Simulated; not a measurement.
# H_S in CdS (P6_3mc): charge-transition levels and formation energies

Wanted: the transition levels of a hydrogen on a lattice site in CdS (P6_3mc), from a cell of 72 host atoms with 1 S taken out and 1 H put in.

Main program and level: unnamed code; place-levels on r2SCAN runs: charge-transition levels and formation energies with image-charge correction and potential alignment at the atomic sites; PAW set soft_1.

## 1. Set-up

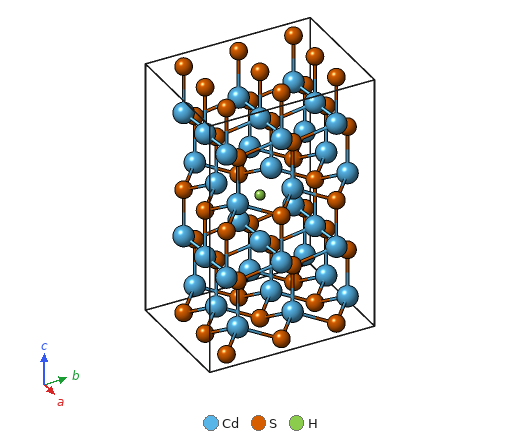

Start, viewed slightly off an axis; cadmium blue, sulfur orange, hydrogen green. Some periodic images of atoms are drawn too.

The cell holds 72 atoms: 36 Cd, 35 S and 1 H. Cell: a = 12.492 Å, b = 12.492 Å, c = 13.535 Å, α = 90.0°, β = 90.0°, γ = 120.0°. It derives from CdS (space group P6_3mc). Nearest the centre at fractional (0.556, 0.444, 0.438): H35 at 0.00 Å, Cd30 at 2.54 Å, Cd62 at 2.54 Å, Cd38 at 2.54 Å, Cd33 at 2.55 Å, S32 at 4.15 Å, S28 at 4.15 Å, S64 at 4.15 Å.

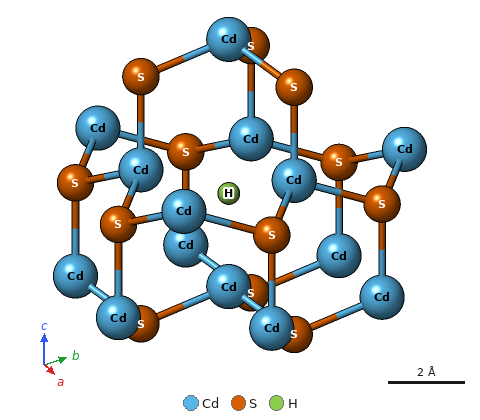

The atoms within 5 Å of the centre.

Screening for the image-charge correction: ε∞ = (6.29, 6.29, 6.38), ε0 = (9.82, 9.82, 10.49), computed on the host (DFPT, PBEsol, on the r2SCAN cell), and a cell off the functional's own equilibrium shifts the ionic part.

The cell's shortest repeat is 12.5 Å.

## 2. Charge states

Levels follow from differences of total energies between charge states, each relaxed by itself.

Random displacements of about 0.05 Å break the site symmetry at the start, so that the relaxation can reach a distorted minimum if there is one. Forces are taken at one point at (¼, ¼, ¼). The cell holds 1 electron more than the neutral one, with a uniform background that keeps it neutral on the whole.

The sampling was tested on the host first: at the k-points planned (1x1x1 shifted 0.25 0.25 0.25) its energy lies -0.011 eV an atom from the dense-mesh value, under the bound of 0.02 eV set for this test; that bounds the host's error, not the defect's.

One of the inputs; charge, spin and start change from state to state.

qm1.relax/input.yaml reads:

```yaml
crystal:
  lattice:
    - [12.49167814, -9.0e-08, 0.0]
    - [-6.245839, 10.81811065, 0.0]
    - [0.0, 0.0, 13.53501593]
  atoms:
    - { symbol: Cd, position: [0.22222222, 0.11111111, 0.25005261] }
    - { symbol: Cd, position: [0.11111111, 0.22222222, 5.261e-05] }
    - { symbol: S, position: [0.22222222, 0.11111111, 0.43844739] }
[... 2 atom lines left out ...]
    - { symbol: Cd, position: [0.11111111, 0.22222222, 0.50005261] }
[... 4 atom lines left out ...]
    - { symbol: S, position: [0.22222222, 0.44444444, 0.43844739] }
[... 15 atom lines left out ...]
    - { symbol: S, position: [0.55555556, 0.11111111, 0.43844739] }
    - { symbol: S, position: [0.44444444, 0.22222222, 0.18844739] }
[... 1 atom line left out ...]
    - { symbol: Cd, position: [0.44444444, 0.22222222, 0.50005261] }
[... 1 atom line left out ...]
    - { symbol: S, position: [0.44444444, 0.22222222, 0.68844739] }
    - { symbol: Cd, position: [0.55555556, 0.44444444, 0.25005261] }
[... 1 atom line left out ...]
    - { symbol: H, position: [0.55555556, 0.44444444, 0.43844739] }
    - { symbol: S, position: [0.44444444, 0.55555556, 0.18844739] }
    - { symbol: Cd, position: [0.55555556, 0.44444444, 0.75005261] }
    - { symbol: Cd, position: [0.44444444, 0.55555556, 0.50005261] }
[... 1 atom line left out ...]
    - { symbol: S, position: [0.44444444, 0.55555556, 0.68844739] }
[... 2 atom lines left out ...]
    - { symbol: S, position: [0.55555556, 0.77777778, 0.43844739] }
[... 10 atom lines left out ...]
    - { symbol: Cd, position: [0.77777778, 0.22222222, 0.50005261] }
[... 4 atom lines left out ...]
    - { symbol: S, position: [0.88888889, 0.44444444, 0.43844739] }
    - { symbol: S, position: [0.77777778, 0.55555556, 0.18844739] }
[... 1 atom line left out ...]
    - { symbol: Cd, position: [0.77777778, 0.55555556, 0.50005261] }
[... 1 atom line left out ...]
    - { symbol: S, position: [0.77777778, 0.55555556, 0.68844739] }
[... 2 atom lines left out ...]
    - { symbol: S, position: [0.88888889, 0.77777778, 0.43844739] }
[... 4 atom lines left out ...]
    - { symbol: S, position: [0.77777778, 0.88888889, 0.68844739] }
  host:
    repeats: [3, 3, 2]
    atoms:
      - { symbol: Cd, position: [0.66666667, 0.33333333, 0.50010522] }
      - { symbol: Cd, position: [0.33333333, 0.66666667, 0.00010522] }
      - { symbol: S, position: [0.66666667, 0.33333333, 0.87689478] }
      - { symbol: S, position: [0.33333333, 0.66666667, 0.37689478] }
total_charge: -1
basis:
  ecutwfc: 500
  xc_grid: 2
hamiltonian:
  xc: r2scan
  pseudopotentials: { kind: paw, paw: { folder: soft_1 } }
kpoints:
  mp_grid: { grid: [1, 1, 1], shift: [0.25, 0.25, 0.25] }
scf:
  occupations: { method: fixed }
  max_iter: 60
output:
  forces: true
  charged_corrections:
    epsilon: [6.29, 6.29, 6.38]
    static_epsilon: [9.82, 9.82, 10.49]
    defect_position: [0.555556, 0.444444, 0.438447]
relax:
  f_tol: 0.02
  max_steps: 80
  random_displacement: { amplitude: 0.05, seed: 9837 }
checkpoint:
  write: "../qm1.relax.run"
  compress: false
  write_wavefunctions: true
  write_every: 100000
```

Run with:

```console
> dft run input.yaml --threads 32 --pin off --max-ram 56524MiB --backend cuda --events-out ev --progress --plain --runs-dir out --max-vram 78GiB
```

Defect states can disperse in a cell of this size, so the energy is taken again at a 2×2×2 shifted mesh, on the relaxed structure.

The run of this state that the levels use, under r2SCAN:

qm1.point/input.yaml reads:

```yaml
crystal:
  checkpoint: "../qm1.relax.run"
  host: checkpoint
total_charge: -1
basis:
  ecutwfc: 500
  xc_grid: 2
hamiltonian:
  xc: r2scan
  pseudopotentials: { kind: paw, paw: { folder: soft_1 } }
kpoints:
  mp_grid: { grid: [2, 2, 2], shift: [0.5, 0.5, 0.5] }
scf:
  occupations: { method: fermi_dirac, width: 0.01 }
  max_iter: 60
output:
  forces: true
  eigenvalues: true
  charged_corrections:
    epsilon: [6.29, 6.29, 6.38]
    static_epsilon: [9.82, 9.82, 10.49]
    defect_position: [0.555556, 0.444444, 0.438447]
  eigenstates: { localisation: true }
  populations: true
  band_densities: [{ bands: [v1, v1] }, { bands: [c1, c1] }]
  write_density: true
  write_potential: true
  volumetric_format: npy
checkpoint:
  read: "../qm1.relax.run"
  write: "../qm1.point.run"
  compress: false
  write_wavefunctions: false
  write_every: 100000
```

Relaxations under r2SCAN at one point at (¼, ¼, ¼); times on 1 × NVIDIA GB200 with 32 threads of Arm Neoverse V2, shared host:

```tsv
charge	moment (μB)	occupations	outcome	steps	largest displacement against the far atoms (Å)	time
−1	0	fixed	converged	19	1.64	23 s
0	1	fixed	converged	9	0.95	22 s
+1	0	fixed	converged	12	0.66	19 s
+2	1	fixed	converged	11	0.66	24 s
```

Single points under r2SCAN at a 2×2×2 shifted mesh; times on 1 × NVIDIA GB200 with 32 threads of Arm Neoverse V2, shared host:

```tsv
charge	moment (μB)	occupations	outcome	time
−1	0	fermi-dirac	converged	8.3 s
0	1	fermi-dirac	converged	24 s
+1	0	fermi-dirac	converged	7.4 s
+2	1	fermi-dirac	converged	20 s
```

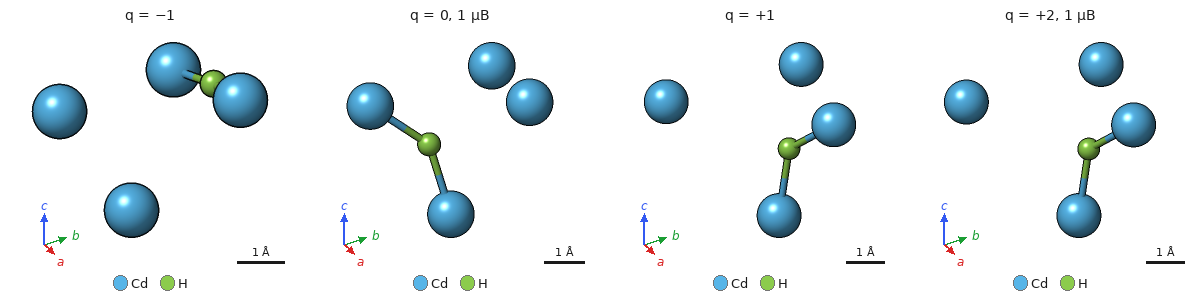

The structures near the centre after relaxation with r2SCAN, by charge. Bonds to atoms that aren't drawn are left out.

Distances (Å) from H35 to the nearest atoms after relaxation with r2SCAN:

```tsv
charge	moment (μB)	1.	2.	3.	4.	5.	6.
−1	0	Cd 1.82	Cd 1.91	S 3.20	S 3.29	S 3.29	Cd 3.31
0	1	Cd 1.91	Cd 1.92	Cd 3.04	Cd 3.12	S 3.38	S 3.54
+1	0	Cd 1.93	Cd 1.94	Cd 3.54	Cd 3.57	S 3.57	S 3.67
+2	1	Cd 1.93	Cd 1.93	Cd 3.55	Cd 3.55	S 3.57	S 3.67
```

## 3. place-levels, r2SCAN

A charged cell interacts with its images and the background, and its potential has another zero than the host's. place-levels removes the first by a point-charge model, screened by the static dielectric constant since the ions have relaxed around the charge, and the second by comparing potentials at atoms far from the defect.

The host is a run of the defect-free crystal in the same cutoffs, grids and k-points, so that basis and sampling errors cancel in part in the differences. The host is run in a cell of 4 atoms on a matching mesh. Its band edges are searched through the zone by a band path, so the gap is smaller than, or equal to, that on the mesh. Chemical potentials are energies per atom of S (S12 rings, Pnnm, not the stable S8 form) and H (H2 molecule), run with the same functional and cutoff.

levels.point.yaml reads:

```yaml
host:
  run: host.point.run
states: [qm1.point.run, q0_M1.point.run, qp1.point.run, qp2_M1.point.run]
geometry_from:
  qm1.point.run: qm1.relax.run
  q0_M1.point.run: q0_M1.relax.run
  qp1.point.run: qp1.relax.run
  qp2_M1.point.run: qp2_M1.relax.run
  host.point.run: host.relax.run
chemical_potentials:
  S:
    energy: -905.804739
    dataset: "<sha256 of the dataset>"
  H:
    energy: -15.945394
    dataset: "<sha256 of the dataset>"
epsilon: [6.29, 6.29, 6.38]
static_epsilon: [9.82, 9.82, 10.49]
vertical:
  - { from: qm1.point.run, to: qm1.point_neutral.run }
  - { from: qp1.point.run, to: qp1.point_neutral.run }
  - { from: qp2_M1.point.run, to: qp2_M1.point_neutral.run }
```

Run with:

```console
> dft place-levels levels.point.yaml -- --threads 32 --pin off --max-ram 56524MiB --backend cuda --max-vram 78GiB
```

Numbers of over 12 decimals in the logs are rounded to 6 here.

The log of the run:

```text
[... repeated set-up lines and file paths are left out, and long positions are rounded to six places ...]
(+2/+1) 0.000 eV above the valence edge (-0.410 eV without the band-filling correction), 1.628 eV under the conduction edge
(+1/0) 2.104 eV above the valence edge, in the conduction band; not on the lower envelope
(0/-1) 1.453 eV above the valence edge, 0.175 eV under the conduction edge; not on the lower envelope
(+1/-1) 1.778 eV above the valence edge, in the conduction band: charges between them are lowest nowhere
formation energy of charge +2: +1.670 eV with the Fermi level at the valence edge
formation energy of charge +1: +1.670 eV with the Fermi level at the valence edge
formation energy of charge 0: +3.774 eV with the Fermi level at the valence edge
formation energy of charge -1: +5.227 eV with the Fermi level at the valence edge
vertical -1 to 0: no energy, since no alignment is typed
  the change from vertical[0].from (qm1.point.run) to vertical[0].to (qm1.point_neutral.run): by its potential at epsilon [6.29, 6.29, 6.38] it stands at 0.496 0.401 0.413, with an rms radius of about 2.6 Å (1.5 1.8 1.2 Å across the planes of the cell's [...]
vertical +1 to 0: no energy, since no alignment is typed
  the change from vertical[1].from (qp1.point.run) to vertical[1].to (qp1.point_neutral.run): by its potential at epsilon [6.29, 6.29, 6.38] it stands at 0.417 0.341 0.519, with an rms radius of about 6.9 Å (3.5 4.2 4.1 Å across the planes of the cell's [...]
vertical +2 to 0: no energy, since no alignment is typed
  the change from vertical[2].from (qp2_M1.point.run) to vertical[2].to (qp2_M1.point_neutral.run): by its potential at epsilon [6.29, 6.29, 6.38] it stands at 0.319 0.133 0.947, with an rms radius of about 8.6 Å (4.8 4.8 5.3 Å across the planes of the cell's [...]
  edges by r2scan, gap 1.628 eV; the host is sampled to repeats of 24.98 Å
  the defect's cells are sampled to repeats of 24.98 Å, like sampling
  charge +2: -329445.0086 eV with its correction of +0.237 eV, at epsilon [9.82, 9.82, 10.49], aligned at sites: -0.2154 eV, mean over 33 atomic sites at or beyond 6.25 Å from the defect at [0.5556, 0.4444, 0.4384], with +0.000000 for the charge's moments and [...]
  states[3] (qp2_M1.point.run): levels filled in part (TS 0.004 eV): its energy is of no whole electron's
  charge +1: -329439.1082 eV with its correction of +0.054 eV, at epsilon [9.82, 9.82, 10.49], aligned at sites: -0.1133 eV, mean over 33 atomic sites at or beyond 6.25 Å from the defect at [0.5556, 0.4444, 0.4384], with -0.002816 for the charge's moments and [...]
  charge 0: +0.000 eV for its dipole among its images, +0.000 omitted
  charge -1: -329422.9313 eV with its correction of +0.243 eV, at epsilon [9.82, 9.82, 10.49], aligned at sites: -0.0759 eV, mean over 33 atomic sites at or beyond 6.25 Å from the defect at [0.5556, 0.4444, 0.4384], with -0.000750 for the charge's moments and [...]
  of states[3] (qp2_M1.point.run): it parts from the run at its places by a charge that spreads by about 4.8 Å along one vector (1.9 Å or more is wide), by its potential at epsilon [6.29, 6.29, 6.38], taken for that of held ions (one typed too small widens [...]
  of states[2] (qp1.point.run): it parts from the run at its places by a charge that spreads by about 4.2 Å along one vector (1.9 Å or more is wide), by its potential at epsilon [6.29, 6.29, 6.38], taken for that of held ions (one typed too small widens it), [...]
```

The job ended after 0.44 s (32 threads of Arm Neoverse V2, shared host).

Under r2SCAN the gap is 1.63 eV, (+2/+1) 0.00 (with band filling), (+1/0) 2.10 (outside the gap), (0/−1) 1.45 eV.

Levels between the charges placed, in eV above the valence top:

```tsv
	gap (eV)	(+2/+1)	(+1/0)	(0/−1)
r2SCAN	1.63	0.00	2.10	1.45
```

Corrections by state:

```tsv
charge	moment (μB)	image terms and alignment (eV)	band filling (eV)	ε used	over the lowest of its charge, as the program ranks them, band filling apart (eV)
+2	1.0	0.237	-0.409	principal values (9.82, 9.82, 10.49)	0.000
+1	0.0	0.054	-	principal values (9.82, 9.82, 10.49)	0.000
0	1.0	0.000	-	-	0.000
−1	0.0	0.243	-	principal values (9.82, 9.82, 10.49)	0.000
```

The charged structures listed were also run neutral, and place-levels reads from each pair, by the potential or the spins, how wide the charge is by which they differ; that can be the carrier of either run.

```tsv
charge	rms radius (Å)	spread where it is widest against the cell (Å)	wide from (Å)	reading
+2	8.6	4.80	1.87	wide
+1	6.9	4.20	1.87	wide
−1	2.6	1.80	1.87	narrow
```

The neutral runs of these pairs need not share the spin of the lowest neutral state, and very wide values only mean spread over the cell.

From the program's caveats on the states, each cut to its opening words:

- charge +2 (1 μB): it parts from the run at its places by a charge that spreads by about 4.8 Å along one vector (1.9 Å or more is wide), by its potential at epsilon [6.29, 6.29, [...]
- charge +2 (1 μB): a band-filling correction moves a carrier to the host's band edge, which changes its energy by -0.410 eV
- charge +2 (1 μB), +1: its displacements don't fall off away from the defect: farther atoms stand 0.045 Å off the host's places
- charge +2 (1 μB): its moments are held at its close (magnetization.spin_locking), by a field of 0.025 eV a Bohr magneton, and its energy and levels are of the state that this [...]
- charge +2 (1 μB), 0 (1 μB): flagged: stability check not made
- charge +1: it parts from the run at its places by a charge that spreads by about 4.2 Å along one vector (1.9 Å or more is wide), by its potential at epsilon [6.29, 6.29, [...]
- charge 0 (1 μB): its displacements don't fall off away from the defect: farther atoms stand 0.043 Å off the host's places
- charge −1: its displacements don't fall off away from the defect: farther atoms stand 0.06 Å off the host's places

The host's formation energy from the elements is -0.809 eV per atom; it sets how far the chemical potentials can move.

Limit set by the element alone; other compounds of these elements are not counted. Chemical potentials from the elements' reference states: Cd 0.00 eV, S -1.62 eV, H 0.00 eV. Formation energies (Cd-rich), with the Fermi level at the valence top and at the conduction bottom (gap 1.63 eV):

```tsv
charge	at valence top (eV)	at conduction bottom (eV)	correction included (eV)
+2	0.05	3.31	-0.17
+1	0.05	1.68	0.05
0	2.16	2.16	0.00
−1	3.61	1.98	0.24
```

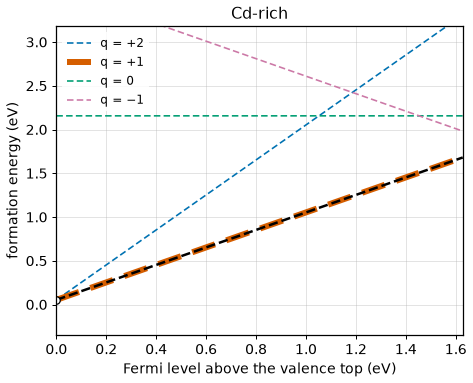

Formation energy against Fermi level; the thick line follows the lowest charge state and circles mark the transition levels.

Limit set by the element alone; other compounds of these elements are not counted. Chemical potentials from the elements' reference states: S 0.00 eV, Cd -1.62 eV, H 0.00 eV. Formation energies (S-rich), with the Fermi level at the valence top and at the conduction bottom (gap 1.63 eV):

```tsv
charge	at valence top (eV)	at conduction bottom (eV)	correction included (eV)
+2	1.67	4.93	-0.17
+1	1.67	3.30	0.05
0	3.77	3.77	0.00
−1	5.23	3.60	0.24
```

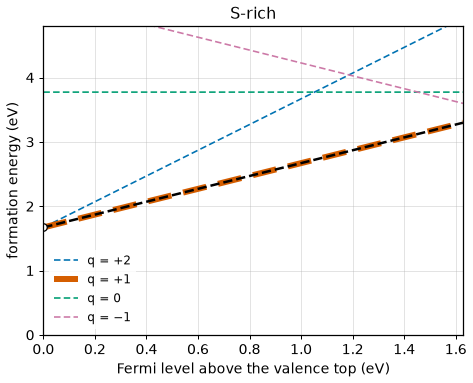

Formation energy against Fermi level; the thick line follows the lowest charge state and circles mark the transition levels.

The charge transition levels (eV, zero at the valence-band top of the host):

```tsv
	conduction bottom	valence top
H_S	1.63	0.00
```

```tsv
	level	energy (eV)
H_S	(+2/+1)	0.00
H_S	(+1/−1)	1.78
```

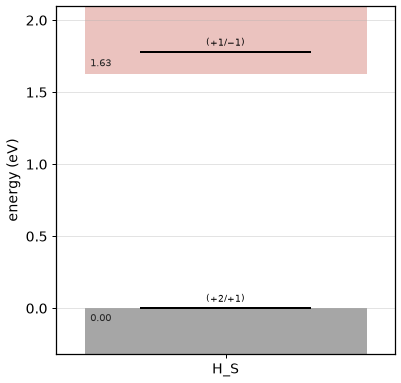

Charge transition levels. Shaded: valence and conduction bands.

(Part 1 of 2 ends here.)

[Logs are printed without paths, hosts, clocks, repeated set-up lines and the standing remarks that a program may print on its own settings, such as how far it seeks lower states.]

[Hosts, paths, dates, database ids (printed as entryN), source tags and the programs' standing remarks are cut or masked in the printed files.]

[Where a table of states has a column of steps, it counts the stored structures, which are thinned; the runs took as many ionic steps or more.]

[A defect's name tells the site on which it was built; relaxed atoms can leave that site.]

[For some hosts the program warned that the k-mesh of the response run may be too coarse for force constants and the static dielectric constant; such warnings are not shown here.]
